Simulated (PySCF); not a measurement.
# GeN at other levels of theory, part 2 of 2

PySCF 2.14.0; each run moves one setting of the base script, with the edits that it forces. Earlier steps stand in the parts before.

**5. Revpbe (UKS)**

Run 3 changes functional: none (Hartree–Fock) → revpbe; SCF type: UHF → UKS.

input.py reads:

```python
from pyscf import gto, dft

mol = gto.M(
    atom='Ge 0 0 0; N 0 0 2.087',
    basis='aug-cc-pvdz',
    charge=0,
    spin=1,
    verbose=4,
)
mf = dft.UKS(mol, xc='revpbe')
mf.kernel()
mf.analyze()
print('orbital energies (hartree):', [e[max(0, n-3):n+3].round(4) for e, n in zip(mf.mo_energy, mol.nelec)])
```

Launch:

```console
OMP_NUM_THREADS=1 python input.py
```

Log:

```text
PySCF version 2.14.0

[INPUT] verbose = 4
[INPUT] num. atoms = 2
[INPUT] num. electrons = 39
[INPUT] charge = 0
[INPUT] spin (= nelec alpha-beta = 2S) = 1
[INPUT] symmetry False subgroup None
[INPUT] Mole.unit = angstrom
[INPUT] Symbol           X                Y                Z      unit          X                Y                Z       unit  Magmom
[INPUT]  1 Ge     0.000000000000   0.000000000000   0.000000000000 AA    0.000000000000   0.000000000000   0.000000000000 Bohr   0.0
[INPUT]  2 N      0.000000000000   0.000000000000   2.087000000000 AA    0.000000000000   0.000000000000   3.943858421967 Bohr   0.0

nuclear repulsion = 56.7971706976905
number of shells = 17
number of NR pGTOs = 121
number of NR cGTOs = 59
basis = aug-cc-pvdz
ecp = {}

******** <class 'pyscf.dft.uks.UKS'> ********
method = UKS
initial guess = minao
damping factor = 0
level_shift factor = 0
DIIS = <class 'pyscf.scf.diis.CDIIS'>
diis_start_cycle = 1
diis_space = 8
diis_damp = 0
SCF conv_tol = 1e-09
SCF conv_tol_grad = None
SCF max_cycles = 50
direct_scf = True
direct_scf_tol = 1e-13
number electrons alpha = 20  beta = 19
XC library pyscf.dft.libxc version 7.0.0
    S. Lehtola, C. Steigemann, M. J.T. Oliveira, and M. A.L. Marques.,  SoftwareX 7, 1–5 (2018)
XC functionals = revpbe
    Y. Zhang and W. Yang.,  Phys. Rev. Lett. 80, 890 (1998)
    J. P. Perdew, K. Burke, and M. Ernzerhof.,  Phys. Rev. Lett. 77, 3865 (1996)
    J. P. Perdew, K. Burke, and M. Ernzerhof.,  Phys. Rev. Lett. 78, 1396 (1997)
radial grids:
    Treutler-Ahlrichs [JCP 102, 346 (1995); DOI:10.1063/1.469408] (M4) radial grids

becke partition: Becke, JCP 88, 2547 (1988); DOI:10.1063/1.454033
pruning grids: <function nwchem_prune>
grids dens level: 3
symmetrized grids: False
atomic radii adjust function: <function treutler_atomic_radii_adjust>
small_rho_cutoff = 0
Set gradient conv threshold to 3.16228e-05
tot grids = 34544
init E= -2130.67329897207
[... the frontier-level lines of each cycle are left out ...]

cycle= 1 E= -2131.30369778081  delta_E= -0.63  |g|= 0.387  |ddm|= 0.948
cycle= 2 E= -2127.96995804808  delta_E= 3.33  |g|= 1.59  |ddm|= 1.82
cycle= 3 E= -2131.41959449207  delta_E= -3.45  |g|= 0.0588  |ddm|= 1.63
cycle= 4 E= -2131.41504589383  delta_E= 0.00455  |g|= 0.103  |ddm|= 0.14
cycle= 5 E= -2131.42089964958  delta_E= -0.00585  |g|= 0.0395  |ddm|= 0.055
cycle= 6 E= -2131.42209372438  delta_E= -0.00119  |g|= 0.0149  |ddm|= 0.0427
cycle= 7 E= -2131.42240218935  delta_E= -0.000308  |g|= 0.00772  |ddm|= 0.0363
cycle= 8 E= -2131.42266202605  delta_E= -0.00026  |g|= 0.00262  |ddm|= 0.0613
cycle= 9 E= -2131.42269677004  delta_E= -3.47e-05  |g|= 0.000817  |ddm|= 0.0397
cycle= 10 E= -2131.42269914071  delta_E= -2.37e-06  |g|= 0.000178  |ddm|= 0.00534
cycle= 11 E= -2131.42269935094  delta_E= -2.1e-07  |g|= 0.000135  |ddm|= 0.00274
cycle= 12 E= -2131.42269936632  delta_E= -1.54e-08  |g|= 1.75e-05  |ddm|= 0.000204
cycle= 13 E= -2131.42269936703  delta_E= -7.14e-10  |g|= 6.3e-06  |ddm|= 0.00014
Extra cycle  E= -2131.4226993657  delta_E= 1.33e-09  |g|= 4.6e-05  |ddm|= 4.25e-05
converged SCF energy = -2131.4226993657  <S^2> = 0.91568629  2S+1 = 2.1593391
**** SCF Summaries ****
Total Energy =                       -2131.422699365701192
Nuclear Repulsion Energy =              56.797170697690461
One-electron Energy =                -3079.777853830894855
Two-electron Energy =                  891.557983767503060
Two-electron Coulomb Energy =          977.044815561035080
DFT Exchange-Correlation Energy =      -85.486831793532019
**** MO energy ****
                             alpha | beta                alpha | beta
MO #1   energy= -397.179416544563  | -397.179727165695  occ= 1 | 1
MO #2   energy= -49.262353557117   | -49.2624387123974  occ= 1 | 1
MO #3   energy= -43.87083064072    | -43.8707252455093  occ= 1 | 1
MO #4   energy= -43.8684636904713  | -43.869115412022   occ= 1 | 1
MO #5   energy= -43.8673479960909  | -43.8675475125549  occ= 1 | 1
MO #6   energy= -14.0593312603106  | -14.0388089835073  occ= 1 | 1
MO #7   energy= -6.04145401031781  | -6.04179594266098  occ= 1 | 1
MO #8   energy= -4.26044059065737  | -4.26016129602351  occ= 1 | 1
MO #9   energy= -4.25209810702064  | -4.25326081227068  occ= 1 | 1
MO #10  energy= -4.24734744225283  | -4.24767828906073  occ= 1 | 1
MO #11  energy= -1.15615145685964  | -1.15629012815682  occ= 1 | 1
MO #12  energy= -1.15456524103993  | -1.15553072675829  occ= 1 | 1
MO #13  energy= -1.15121613477775  | -1.15096266920937  occ= 1 | 1
MO #14  energy= -1.14460949309708  | -1.14601715733921  occ= 1 | 1
MO #15  energy= -1.14413827389134  | -1.1458528143021   occ= 1 | 1
MO #16  energy= -0.665738356631398 | -0.604267670079357 occ= 1 | 1
MO #17  energy= -0.420262608870343 | -0.418502237372915 occ= 1 | 1
MO #18  energy= -0.256026350591991 | -0.218614981570732 occ= 1 | 1
MO #19  energy= -0.234894957801004 | -0.198290865254186 occ= 1 | 1
MO #20  energy= -0.22712446094489  | -0.185187989501271 occ= 1 | 0
MO #21  energy= -0.142189683169601 | -0.116677756937816 occ= 0 | 0
MO #22  energy= -0.120227093553156 | -0.102093938072144 occ= 0 | 0
MO #23  energy= -0.0366297151431367 | -0.0313024350507911 occ= 0 | 0
MO #24  energy= 0.000952513284095069 | -0.000387050066479766 occ= 0 | 0
MO #25  energy= 0.0243891399072647 | 0.0221445118413492 occ= 0 | 0
MO #26  energy= 0.0293762053448838 | 0.0261241989437186 occ= 0 | 0
MO #27  energy= 0.0448000398025203 | 0.0475981773496681 occ= 0 | 0
MO #28  energy= 0.0980551396665814 | 0.0954437462504756 occ= 0 | 0
MO #29  energy= 0.101476756000265  | 0.0972290369986526 occ= 0 | 0
MO #30  energy= 0.103957235409209  | 0.101492137059335  occ= 0 | 0
MO #31  energy= 0.108026639130107  | 0.124665650524831  occ= 0 | 0
MO #32  energy= 0.117480274325773  | 0.13045813143209   occ= 0 | 0
MO #33  energy= 0.160944369253375  | 0.163208087713182  occ= 0 | 0
MO #34  energy= 0.168485525161515  | 0.166086332584705  occ= 0 | 0
MO #35  energy= 0.190762410296236  | 0.202657027354552  occ= 0 | 0
MO #36  energy= 0.214980432183213  | 0.216383799539761  occ= 0 | 0
MO #37  energy= 0.344835657987879  | 0.345680551090542  occ= 0 | 0
MO #38  energy= 0.358795290868685  | 0.347339011987073  occ= 0 | 0
MO #39  energy= 0.359675117489074  | 0.355301790859436  occ= 0 | 0
MO #40  energy= 0.485760938997322  | 0.488284638404454  occ= 0 | 0
MO #41  energy= 0.495495479565742  | 0.496250672274418  occ= 0 | 0
MO #42  energy= 0.504217132817138  | 0.501129753624744  occ= 0 | 0
MO #43  energy= 0.505438930736529  | 0.504263251801372  occ= 0 | 0
MO #44  energy= 0.511946233931974  | 0.509371565765617  occ= 0 | 0
MO #45  energy= 0.536454862243318  | 0.571306364642691  occ= 0 | 0
MO #46  energy= 0.536845288561903  | 0.573227742900754  occ= 0 | 0
MO #47  energy= 0.623515670565535  | 0.623574695003569  occ= 0 | 0
MO #48  energy= 0.695726898271569  | 0.716700573958702  occ= 0 | 0
MO #49  energy= 0.709463251308006  | 0.722142615927736  occ= 0 | 0
MO #50  energy= 0.757901427593828  | 0.770804631043063  occ= 0 | 0
MO #51  energy= 0.85956408794827   | 0.920245478777463  occ= 0 | 0
MO #52  energy= 0.882310657868463  | 0.939873239118838  occ= 0 | 0
MO #53  energy= 1.08137209746851   | 1.11495382715652   occ= 0 | 0
MO #54  energy= 1.52974048467302   | 1.57004428413159   occ= 0 | 0
MO #55  energy= 2.1000482154002    | 2.18600685213868   occ= 0 | 0
MO #56  energy= 2.10107238760339   | 2.18989654802676   occ= 0 | 0
MO #57  energy= 2.17910311949452   | 2.23366647228532   occ= 0 | 0
MO #58  energy= 2.20211326999363   | 2.24191779045436   occ= 0 | 0
MO #59  energy= 2.21648434132338   | 2.2572122423199    occ= 0 | 0

To work with the spin densities directly, `use mulliken_meta_spin()` only printing them here.

 ** Mulliken spin pop alpha/beta on meta-lowdin orthogonal AOs **
 ** Mulliken Spin Density (per AO)  **
spin_pop of  0 Ge 1s        0.00000
spin_pop of  0 Ge 2s        0.00000
spin_pop of  0 Ge 3s        0.00000
spin_pop of  0 Ge 4s        0.00200
spin_pop of  0 Ge 5s       -0.00095
spin_pop of  0 Ge 6s       -0.00026
spin_pop of  0 Ge 2px      -0.00000
spin_pop of  0 Ge 2py       0.00000
spin_pop of  0 Ge 2pz      -0.00000
spin_pop of  0 Ge 3px      -0.00001
spin_pop of  0 Ge 3py       0.00001
spin_pop of  0 Ge 3pz      -0.00000
spin_pop of  0 Ge 4px      -0.38148
spin_pop of  0 Ge 4py       0.15829
spin_pop of  0 Ge 4pz      -0.06375
spin_pop of  0 Ge 5px      -0.00019
spin_pop of  0 Ge 5py       0.00002
spin_pop of  0 Ge 5pz      -0.00004
spin_pop of  0 Ge 6px      -0.00022
spin_pop of  0 Ge 6py       0.00001
spin_pop of  0 Ge 6pz      -0.00002
spin_pop of  0 Ge 3dxy      0.00003
spin_pop of  0 Ge 3dyz      0.00001
spin_pop of  0 Ge 3dz^2     0.00004
spin_pop of  0 Ge 3dxz      0.00006
spin_pop of  0 Ge 3dx2-y2    0.00003
spin_pop of  0 Ge 4dxy     -0.00003
spin_pop of  0 Ge 4dyz      0.00109
spin_pop of  0 Ge 4dz^2    -0.00017
spin_pop of  0 Ge 4dxz      0.00023
spin_pop of  0 Ge 4dx2-y2    0.00014
spin_pop of  0 Ge 5dxy     -0.00001
spin_pop of  0 Ge 5dyz      0.00247
spin_pop of  0 Ge 5dz^2    -0.00021
spin_pop of  0 Ge 5dxz      0.00091
spin_pop of  0 Ge 5dx2-y2    0.00010
spin_pop of  1 N 1s       -0.00001
spin_pop of  1 N 2s        0.00792
spin_pop of  1 N 3s       -0.00231
spin_pop of  1 N 4s       -0.00031
spin_pop of  1 N 2px       0.38180
spin_pop of  1 N 2py       0.82924
spin_pop of  1 N 2pz       0.05816
spin_pop of  1 N 3px       0.00184
spin_pop of  1 N 3py       0.00400
spin_pop of  1 N 3pz      -0.00041
spin_pop of  1 N 4px       0.00009
spin_pop of  1 N 4py       0.00032
spin_pop of  1 N 4pz      -0.00009
spin_pop of  1 N 3dxy      0.00000
spin_pop of  1 N 3dyz      0.00092
spin_pop of  1 N 3dz^2     0.00000
spin_pop of  1 N 3dxz      0.00026
spin_pop of  1 N 3dx2-y2    0.00007
spin_pop of  1 N 4dxy      0.00000
spin_pop of  1 N 4dyz      0.00024
spin_pop of  1 N 4dz^2     0.00007
spin_pop of  1 N 4dxz      0.00008
spin_pop of  1 N 4dx2-y2    0.00000
 ** Mulliken Spin Density (per atom)  **
spin density of  0 Ge =     -0.28189
spin density of  1 N =      1.28189
 ** Mulliken pop alpha/beta on meta-lowdin orthogonal AOs **
 ** Mulliken pop       alpha | beta **
pop of  0 Ge 1s        1.00000 | 1.00000
pop of  0 Ge 2s        0.99999 | 0.99999
pop of  0 Ge 3s        0.99983 | 0.99983
pop of  0 Ge 4s        0.95756 | 0.95556
pop of  0 Ge 5s        0.00340 | 0.00436
pop of  0 Ge 6s        0.00069 | 0.00095
pop of  0 Ge 2px       1.00000 | 1.00000
pop of  0 Ge 2py       1.00000 | 1.00000
pop of  0 Ge 2pz       1.00000 | 1.00000
pop of  0 Ge 3px       0.99995 | 0.99996
pop of  0 Ge 3py       0.99994 | 0.99993
pop of  0 Ge 3pz       0.99996 | 0.99996
pop of  0 Ge 4px       0.18370 | 0.56518
pop of  0 Ge 4py       0.16025 | 0.00196
pop of  0 Ge 4pz       0.36518 | 0.42893
pop of  0 Ge 5px       0.00002 | 0.00022
pop of  0 Ge 5py       0.00004 | 0.00002
pop of  0 Ge 5pz       0.00217 | 0.00221
pop of  0 Ge 6px       0.00008 | 0.00030
pop of  0 Ge 6py       0.00001 | 0.00000
pop of  0 Ge 6pz       0.00062 | 0.00064
pop of  0 Ge 3dxy      0.99983 | 0.99979
pop of  0 Ge 3dyz      0.99980 | 0.99979
pop of  0 Ge 3dz^2     0.99973 | 0.99969
pop of  0 Ge 3dxz      0.99984 | 0.99978
pop of  0 Ge 3dx2-y2    0.99983 | 0.99980
pop of  0 Ge 4dxy      0.00014 | 0.00016
pop of  0 Ge 4dyz      0.00123 | 0.00013
pop of  0 Ge 4dz^2     0.00113 | 0.00130
pop of  0 Ge 4dxz      0.00113 | 0.00089
pop of  0 Ge 4dx2-y2    0.00032 | 0.00018
pop of  0 Ge 5dxy      0.00004 | 0.00004
pop of  0 Ge 5dyz      0.00251 | 0.00004
pop of  0 Ge 5dz^2     0.00024 | 0.00044
pop of  0 Ge 5dxz      0.00267 | 0.00176
pop of  0 Ge 5dx2-y2    0.00017 | 0.00007
pop of  1 N 1s        0.99996 | 0.99997
pop of  1 N 2s        0.95522 | 0.94729
pop of  1 N 3s        0.00479 | 0.00710
pop of  1 N 4s        0.00167 | 0.00198
pop of  1 N 2px       0.80564 | 0.42384
pop of  1 N 2py       0.83070 | 0.00146
pop of  1 N 2pz       0.70389 | 0.64573
pop of  1 N 3px       0.00538 | 0.00354
pop of  1 N 3py       0.00402 | 0.00001
pop of  1 N 3pz       0.00181 | 0.00222
pop of  1 N 4px       0.00070 | 0.00061
pop of  1 N 4py       0.00032 | 0.00000
pop of  1 N 4pz       0.00011 | 0.00020
pop of  1 N 3dxy      0.00000 | 0.00000
pop of  1 N 3dyz      0.00094 | 0.00001
pop of  1 N 3dz^2     0.00116 | 0.00116
pop of  1 N 3dxz      0.00074 | 0.00049
pop of  1 N 3dx2-y2    0.00011 | 0.00004
pop of  1 N 4dxy      0.00000 | 0.00000
pop of  1 N 4dyz      0.00024 | 0.00001
pop of  1 N 4dz^2     0.00047 | 0.00040
pop of  1 N 4dxz      0.00015 | 0.00008
pop of  1 N 4dx2-y2    0.00000 | 0.00000
In total            20.00000 | 19.00000
 ** Mulliken atomic charges   ( Nelec_alpha | Nelec_beta ) **
charge of  0Ge =      0.35417  (    15.68197     15.96386 )
charge of  1N =     -0.35417  (     4.31803      3.03614 )
Dipole moment(X, Y, Z, Debye):  0.00000,  0.00000, -3.26408
orbital energies (hartree): [array([-0.256 , -0.2349, -0.2271, -0.1422, -0.1202, -0.0366]), array([-0.4185, -0.2186, -0.1983, -0.1852, -0.1167, -0.1021])]
```

Wall time 3.7 s (1 thread of Arm Neoverse V2, shared host).

Result: E(SCF) = -2131.422699 Eh, 13 cycles, ⟨S²⟩ = 0.916, μ = 3.26 D.

**6. Comparison**

The summary covers parts 1 to 2.

| run | E(SCF) (hartree) | from base (eV) | cycles | gap, α spin (eV) | SCF dipole (D) | after the SCF |
| --- | --- | --- | --- | --- | --- | --- |
| base | -2129.635394 | 0 | 21 | 7.96 | 4.63 | n/a |
| CCSD(T) | -2129.635394 | 0.0000 | 21 | 7.96 | 4.63 | CCSD(T) correlation -8.302 eV, core frozen |
| ROHF | -2129.631893 | +0.0953 | 16 | n/a | 4.73 | n/a |
| revpbe (UKS) | -2131.422699 | not comparable | 13 | 2.31 | 3.26 | n/a |

Wall time on 1 thread of Arm Neoverse V2, shared host, start-up included: base 1.3 s; CCSD(T) 22 s; ROHF 1.2 s; revpbe (UKS) 3.7 s.

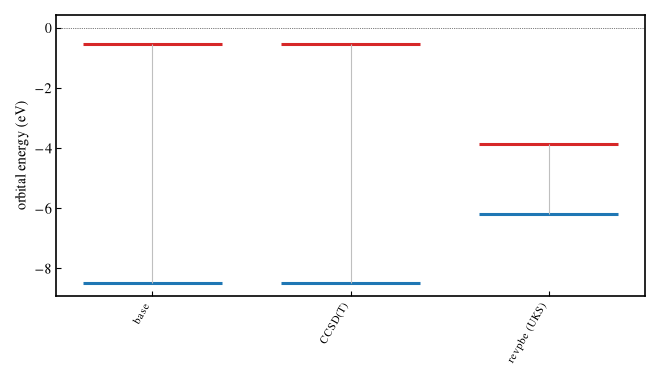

Highest filled (blue) and lowest empty (red) level of each run. Open-shell runs show the α spin alone.

Total energies of different functionals can't be compared with each other; differences within one functional can. The dearest run is “CCSD(T)”, at 22 s against 1.3 s.
